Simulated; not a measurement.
# Single-point calculation of Co (part 1 of 2)

Co (slab, 6 atoms in the cell), computed with DFT PBEsol, scalar-relativistic, plane waves, PAW, spin-polarised.

The structure derives from a Materials Project entry. It belongs to a series of runs on one base structure; here: (0 0 1) slab cut from the bulk. Figures and captions count atoms from 1; the log counts them from 0 in places.

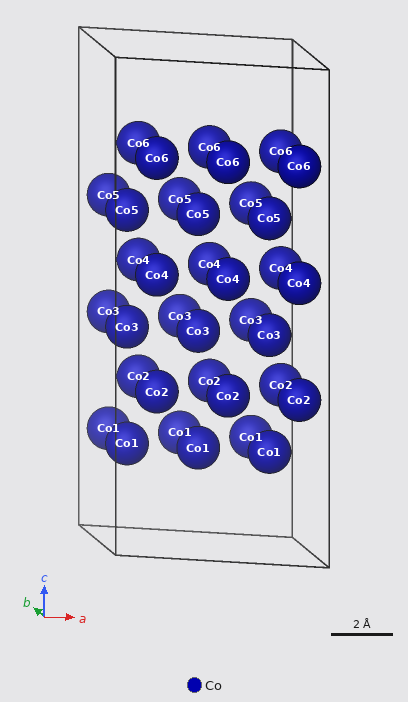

Figure 1. The input geometry (spheres-only view of the 3 × 2 repeat of the cell, with the vacuum cut short, seen slightly off an axis; atoms are numbered from 1 in the order of the input). An atom can appear more than once, as a periodic image.

**The input**
```yaml
crystal:
  lattice:
    - [2.4564188984, 0.0, 0.0]
    - [-1.2282094492, 2.1273211683, 0.0]
    - [0.0, 0.0, 24.9237322582]
  atoms:
    - { symbol: Co, position: [0.3333333333, 0.6666666667, 0.3009180135], spin: 1.8 }
    - { symbol: Co, position: [0.6666666667, 0.3333333333, 0.3805525577], spin: 1.8 }
    - { symbol: Co, position: [0.3333333333, 0.6666666667, 0.4601827279], spin: 1.8 }
    - { symbol: Co, position: [0.6666666667, 0.3333333333, 0.5398172721], spin: 1.8 }
    - { symbol: Co, position: [0.3333333333, 0.6666666667, 0.6194474423], spin: 1.8 }
    - { symbol: Co, position: [0.6666666667, 0.3333333333, 0.6990819865], spin: 1.8 }
basis:
  ecutwfc: 420
kpoints:
  mp_grid: { grid: [15, 15, 1] }
hamiltonian:
  xc: pbesol
scf:
  occupations: { method: gaussian, width: 0.1 }
output:
  forces: true
  stress: true
  eigenvalues: true
  populations: true
  write_density: true
  write_potential: true
  elf: true
  volumetric_format: npy
magnetization:
  spin_polarized: true
efield:
  axis: 3
  dipole_correction: true
  ramp_width: 0.04
```

Machine: 2 threads of Intel Xeon @ 2.50GHz (Skylake/Cascade Lake), 32 GiB of memory available, shared host.

Launch command:
```bash
dft run input.yaml --threads 2 --pin off --max-ram 5120MiB --backend cpu --events-out ev --progress --plain --runs-dir out
```

**The program's output**
```
Engine: dft, x86_64-unknown-linux-gnu
Pseudopotentials: kind: paw
Pseudopotential: Co, paw, valence charge 17, recommended cutoff 420 eV (normal), Co.paw
Functional definition: PBEsol
  exchange = pbesol_x
  correlation = pbesol_c
Crystal: 6 atoms, lattice volume = 130.241 Å³
Basis set: ecut = 420 eV, 2453 PW (Γ), exchange–correlation on 36×36×360 points (8 copies of the dense FFT grid, shifted against one another)
Bands: 68, of which v1, the nominal top of the filled ones, is band 51 counted from 1 (50 counted from 0)
Symmetry: 6 space group operations
k-points: 27 of 225 (time reversal used)
Non-local potential: Co, projectors of the file, l = 0: 3, l = 1: 2, l = 2: 3, l = 3: 1
PAW form: soft (Blöchl's): semilocal exchange-correlation on the pseudo side does not see the compensation charge
PAW frozen core: Co, regenerated for the run's functional, and the local potential with it (the file was generated under x = pbe(κ = 0.804, μ = 0.2195149727645171), c = pbe(β = 0.06672455060314922))
PAW one-centre angular grid: Co, 590 points (default); XC on 64 Gauss nodes
Initial density: superposition of atomic densities (neutral atoms: chi_scale 0, normalization atom)
Starting moments: Σ|m| = 10.8 μB on 6 of 6 sites
Initial wavefunctions: pseudopotential atomic-orbital guess
Functional: x = pbesol(κ = 0.804, μ = 0.12345679012345678), c = pbesol(β = 0.046)
SCF iter   1: F=—  HF=-30554.576263 eV  |F-HF|=—  |Δ(HF+E_count)|=         —  Δρ=7.07e-2 (↑3.00e-2 ↓7.07e-2)  dr2=1.21e1  dr2_m=8.61e-1  M=10.353 μB ∫|m|=10.673 μB  β_m=1.00  ethr=3.10e-3  p=0.000 e·Å  D=2.89e-13 V/Å  ΔV_dip=-0.00 eV  dr2_dipole=3.58e-6  V_vac-E_F(+/−)=7.72/7.72 eV  ⟨swp⟩=9.8  Hψ=18153  notcnv=0  defer=89
Mixer restart at iter 1: flushing history
efield: sawtooth ramp at fractional position 0.9800 (placed from the atoms, in the widest stretch of the axis that holds none; the zero of the levels goes with the place), width 0.0400; the density the first Hamiltonian is built on has a dipole p = 0.000 e·Å; the dipole correction subtracts the counter field D = 2.89e-13 V/Å, which shifts the + side's vacuum level by -0.00 eV against the − side's; the planar-averaged density in the ramp window peaks in size at 3.0e-6 e/Å³
preconditioner: auto → LDOS  [metal: Δε(μ)=0.007 eV  Ē_g=7.929 eV  σ=0.100 eV  W_gap=0.04  n_scr=20 (ndim 8)  ℏωp=23.9 eV  f_vac=0.470  D(μ)=5.01/eV (n_scr^D=20)]
spin=Collinear: LDOS preconditioning applied to the charge; magnetization (m = ρ↑ − ρ↓) channel mixes plain (no charge-response kernel on spin).
SCF iter   2: F=—  HF=-30551.891032 eV  |F-HF|=—  |Δ(HF+E_count)|=    2.69e0  Δρ=1.78e-2 (↑1.78e-2 ↓7.82e-3)  dr2=5.72e-1  dr2_m=1.33e-1  M=10.289 μB ∫|m|=11.014 μB  β_m=0.31  ethr=3.10e-3  p=0.000 e·Å  D=2.41e-5 V/Å  ΔV_dip=-0.00 eV  dr2_dipole=7.65e-6  V_vac-E_F(+/−)=6.75/6.75 eV  ⟨swp⟩=3.4  Hψ=8123  notcnv=0  defer=327
density mixer auto → msr1: a metal under ldos (density of states about μ 3.00 of a free-electron gas's, 20 screened modes)
SCF iter   3: F=—  HF=-30553.761321 eV  |F-HF|=—  |Δ(HF+E_count)|=    1.87e0  Δρ=8.61e-3 (↑8.61e-3 ↓6.54e-3)  dr2=1.49e-1  dr2_m=5.03e-2  M=10.165 μB ∫|m|=10.934 μB  β_m=0.48  ethr=5.61e-4  p=-0.000 e·Å  D=-3.35e-7 V/Å  ΔV_dip=0.00 eV  dr2_dipole=1.88e-6  V_vac-E_F(+/−)=6.26/6.26 eV  ⟨swp⟩=2.9  Hψ=6525  notcnv=0  defer=330
SCF iter   4: F=—  HF=-30555.745609 eV  |F-HF|=—  |Δ(HF+E_count)|=    1.98e0  Δρ=6.50e-3 (↑6.50e-3 ↓5.78e-3)  dr2=1.15e-1  dr2_m=1.21e-2  M=10.005 μB ∫|m|=10.820 μB  β_m=0.60  ethr=1.46e-4  p=-0.000 e·Å  D=-1.26e-5 V/Å  ΔV_dip=0.00 eV  dr2_dipole=6.78e-7  V_vac-E_F(+/−)=5.60/5.60 eV  ⟨swp⟩=2.8  Hψ=7157  notcnv=0  defer=330
SCF iter   5: F=—  HF=-30556.203945 eV  |F-HF|=—  |Δ(HF+E_count)|=   4.58e-1  Δρ=3.68e-3 (↑3.66e-3 ↓3.68e-3)  dr2=5.10e-2  dr2_m=8.57e-4  M=9.923 μB ∫|m|=10.739 μB  β_m=0.68  ethr=1.13e-4  p=0.000 e·Å  D=1.79e-7 V/Å  ΔV_dip=-0.00 eV  dr2_dipole=1.21e-6  V_vac-E_F(+/−)=5.38/5.38 eV  ⟨swp⟩=2.4  Hψ=6905  notcnv=0  defer=332
SCF iter   6: F=—  HF=-30556.276421 eV  |F-HF|=—  |Δ(HF+E_count)|=   7.25e-2  Δρ=1.87e-3 (↑1.87e-3 ↓1.25e-3)  dr2=7.68e-3  dr2_m=4.07e-4  M=9.891 μB ∫|m|=10.718 μB  β_m=0.75  ethr=5.00e-5  p=-0.000 e·Å  D=-1.13e-5 V/Å  ΔV_dip=0.00 eV  dr2_dipole=1.92e-7  V_vac-E_F(+/−)=5.28/5.28 eV  ⟨swp⟩=2.5  Hψ=7292  notcnv=0  defer=331
SCF iter   7: F=—  HF=-30556.288075 eV  |F-HF|=—  |Δ(HF+E_count)|=   1.17e-2  Δρ=7.48e-4 (↑6.09e-4 ↓7.48e-4)  dr2=2.80e-3  dr2_m=4.57e-5  M=9.857 μB ∫|m|=10.704 μB  β_m=0.64  ethr=7.53e-6  p=0.000 e·Å  D=3.03e-6 V/Å  ΔV_dip=-0.00 eV  dr2_dipole=9.54e-8  V_vac-E_F(+/−)=5.21/5.21 eV  ⟨swp⟩=2.6  Hψ=7115  notcnv=0  defer=331
SCF iter   8: F=—  HF=-30556.287001 eV  |F-HF|=—  |Δ(HF+E_count)|=   1.07e-3  Δρ=1.92e-4 (↑1.60e-4 ↓1.92e-4)  dr2=1.32e-4  dr2_m=1.13e-5  M=9.851 μB ∫|m|=10.704 μB  β_m=0.77  ethr=2.75e-6  p=-0.000 e·Å  D=-2.20e-6 V/Å  ΔV_dip=0.00 eV  dr2_dipole=4.31e-9  V_vac-E_F(+/−)=5.17/5.17 eV  ⟨swp⟩=2.4  Hψ=5989  notcnv=0  defer=331
SCF iter   9: F=—  HF=-30556.287577 eV  |F-HF|=—  |Δ(HF+E_count)|=   5.77e-4  Δρ=1.28e-4 (↑8.08e-5 ↓1.28e-4)  dr2=3.33e-5  dr2_m=7.85e-6  M=9.856 μB ∫|m|=10.710 μB  β_m=0.70  ethr=1.29e-7  p=0.000 e·Å  D=2.28e-6 V/Å  ΔV_dip=-0.00 eV  dr2_dipole=2.14e-8  V_vac-E_F(+/−)=5.17/5.17 eV  ⟨swp⟩=2.7  Hψ=6075  notcnv=0  defer=331
SCF iter  10: F=—  HF=-30556.287575 eV  |F-HF|=—  |Δ(HF+E_count)|=   2.19e-6  Δρ=7.64e-5 (↑5.17e-5 ↓7.64e-5)  dr2=2.00e-5  dr2_m=8.78e-7  M=9.855 μB ∫|m|=10.710 μB  β_m=0.60  ethr=3.26e-8  p=-0.000 e·Å  D=-2.85e-6 V/Å  ΔV_dip=0.00 eV  dr2_dipole=1.81e-7  V_vac-E_F(+/−)=5.17/5.17 eV  ⟨swp⟩=2.4  Hψ=6197  notcnv=0  defer=331
SCF iter  11: F=—  HF=-30556.287583 eV  |F-HF|=—  |Δ(HF+E_count)|=   7.59e-6  Δρ=2.37e-5 (↑1.92e-5 ↓2.37e-5)  dr2=9.78e-7  dr2_m=2.68e-7  M=9.856 μB ∫|m|=10.711 μB  β_m=0.63  ethr=1.96e-8  p=0.000 e·Å  D=1.18e-6 V/Å  ΔV_dip=-0.00 eV  dr2_dipole=3.29e-8  V_vac-E_F(+/−)=5.16/5.16 eV  ⟨swp⟩=2.2  Hψ=5358  notcnv=0  defer=331
SCF iter  12: F=—  HF=-30556.287585 eV  |F-HF|=—  |Δ(HF+E_count)|=   2.34e-6  Δρ=1.09e-5 (↑9.53e-6 ↓1.09e-5)  dr2=3.38e-7  dr2_m=4.25e-8  M=9.856 μB ∫|m|=10.711 μB  β_m=0.61  ethr=9.58e-10  p=-0.000 e·Å  D=-1.16e-6 V/Å  ΔV_dip=0.00 eV  dr2_dipole=2.28e-8  V_vac-E_F(+/−)=5.16/5.16 eV  ⟨swp⟩=3.0  Hψ=7467  notcnv=0  defer=331
SCF iter  13: F=—  HF=-30556.287585 eV  |F-HF|=—  |Δ(HF+E_count)|=   5.92e-8  Δρ=6.30e-6 (↑6.30e-6 ↓5.58e-6)  dr2=1.34e-7  dr2_m=8.58e-9  M=9.856 μB ∫|m|=10.711 μB  β_m=0.51  ethr=3.31e-10  p=0.000 e·Å  D=8.14e-7 V/Å  ΔV_dip=-0.00 eV  dr2_dipole=1.42e-8  V_vac-E_F(+/−)=5.16/5.16 eV  ⟨swp⟩=2.9  Hψ=6800  notcnv=0  defer=331
SCF iter  14: F=—  HF=-30556.287585 eV  |F-HF|=—  |Δ(HF+E_count)|=   1.07e-7  Δρ=1.52e-6 (↑1.14e-6 ↓1.52e-6)  dr2=1.70e-9  dr2_m=1.55e-9  M=9.856 μB ∫|m|=10.711 μB  β_m=0.54  ethr=1.32e-10  p=-0.000 e·Å  D=-3.06e-8 V/Å  ΔV_dip=0.00 eV  dr2_dipole=1.06e-12  V_vac-E_F(+/−)=5.16/5.16 eV  ⟨swp⟩=2.2  Hψ=5553  notcnv=0  defer=331
SCF iter  15: F=-30556.287585 eV  HF=-30556.287585 eV  |F-HF|=2.26e-10  |Δ(HF+E_count)|=   1.58e-8  Δρ=1.49e-6 (↑7.51e-7 ↓1.49e-6)  dr2=3.49e-9  dr2_m=6.91e-10  M=9.856 μB ∫|m|=10.711 μB  ethr=1.67e-12  p=-0.000 e·Å  D=-2.78e-9 V/Å  ΔV_dip=0.00 eV  dr2_dipole=5.36e-10  V_vac-E_F(+/−)=5.16/5.16 eV  ⟨swp⟩=16.0  Hψ=30501  notcnv=0
SCF 1 converged in 15 iterations: F = -30556.287585 eV  dr2 = 3.49e-9
  greatest PAW one-centre occupation: 1.002 electrons in one spin orbital (limit 2), on the Co atom at site 5 (counted from 0), in its partial waves of l = 1
```

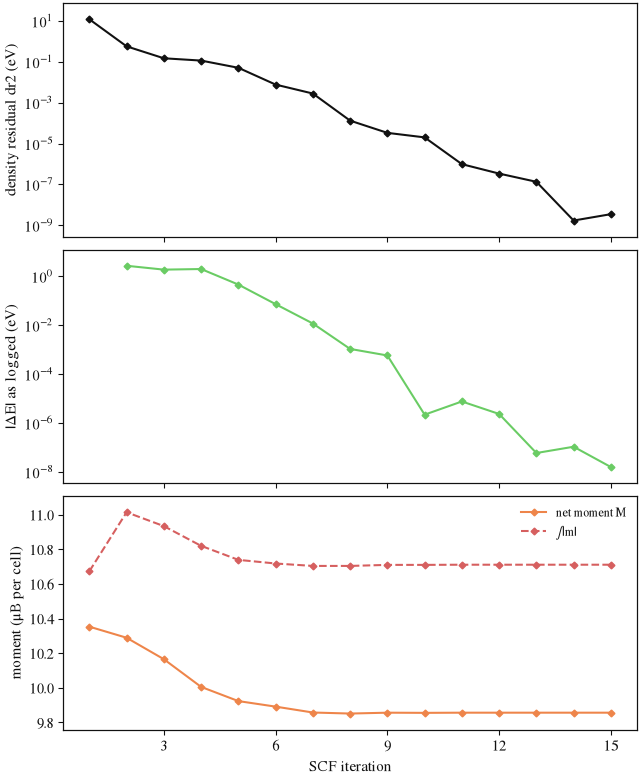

Figure 2. Convergence of the self-consistent field: density residual dr2, size of the energy change and magnetic moment against the SCF iteration. The residual comes down, with one marked jump up, by a factor of about 2, at step 15. The net moment goes from 10.4 to 9.9 μB per cell.

```
WARN: The output density's exchange-correlation potential varies sharply where the density is thin. Do not read a vacuum level from v_tot or v_xc, or from such a field of the output density. On a cell that repeats whose density bears no net charge and no dipole along the vacuum's axis use v_es (v_loc + v_h of the components); under efield.dipole_correction with no amplitude use v_es + v_field, which holds any external_charges[].barrier, or the levels of the report's work_function block, which leave it out; under a non-zero efield.amplitude the vacuum is tilted and has no level; on a cell that repeats and bears such a dipole with no correction it is tilted too, and efield.dipole_correction with no amplitude gives each side of its ramp a level where efield: is served; in a cell that repeats whose density bears a net charge (total_charge, or a fill off its count) it is curved and has none; of a slab under crystal.periodic whose density bears no net charge use v_es, which has a level on each side, short of where the two are joined; of another it falls or rises all the way out and has none; of a slab beside external_charges read slab_vacuum_level instead, which it has where they leave it neutral. The grid or the basis barely resolves most such structure, and the values can differ between equally converged runs; as a rule a tighter scf.convergence.dr2_threshold does not remove it. Where the density itself ripples (under the LDA too) a higher basis.ecutwfc lessens it. The files hold the spikes' plane waves up to the density's cutoff. Files: v_tot_of_output_density and the like, and their columns of v_z.tsv (output.write_potential); v_xc_of_output_density and the like, and their columns of v_comp_z.tsv (output.write_potential_components). Measured: with its Gaussian average of σ = 0.25 Å subtracted twice, the exchange-correlation potential is over 0.1 eV at 976 of the grid points where the equally averaged density (valence and model cores) is under 1e-3 e/Å³, and 1.24 eV at the most among them, at an averaged density of 3.3e-8 e/Å³. The input density's (outcome.potential() and, of a run that writes arrays, v_tot and v_xc) is over 0.1 eV, so measured, at 11 points of its own thin density, 0.148 eV at the most. See output.write_potential in the manual, Limitations
SCF converged after 15 iterations
Magnetization: 9.8563 μB (55.9281 up, 46.0719 down)
Absolute magnetization: 10.7149 μB (∫|ρ↑−ρ↓|, with the PAW one-centre terms)
Spin contamination: 0.1701 ħ² per cell (⟨S²⟩ above its minimum at these occupations)
Per-site moments (μB) at R_I (Å): [(1.7695821282672357, 1.0062567683023724), (1.6924623947528226, 1.0062201800646984), (1.6498408524743227, 1.0062201800646984), (1.6498422776382309, 1.006220180064699), (1.6924643359502147, 1.006220180064699), (1.7695840096979447, 1.0062567683023724)]
Free energy (F): -30556.287585 eV
Harris-Foulkes:  -30556.287585 eV  (|F-HF|=2.26e-10)
Internal energy: -30556.259937 eV  (E = F + TS)
E sigma→0 (E₀):  -30556.273761 eV
Entropy (-TS):   -0.027648 eV (-4.608 meV/atom)
Fermi energy:    6.739406 eV
Dipole field:    D = 0.000039 V/Å  (p = 0.000028 e·Å, saw-weighted, corrected)
Work function:   Φ+ = 5.1633 eV   Φ− = 5.1642 eV
Levels:          The Fermi level and band energies are counted from a zero that moves with the ramp; work functions are not
```

Timing: the PBEsol single point behind this (6 atoms in its input) took 46 s on 2 threads of Intel Xeon Platinum 8259CL (Skylake/Cascade Lake). The machine was shared, so the time is rough. The program was a development build.
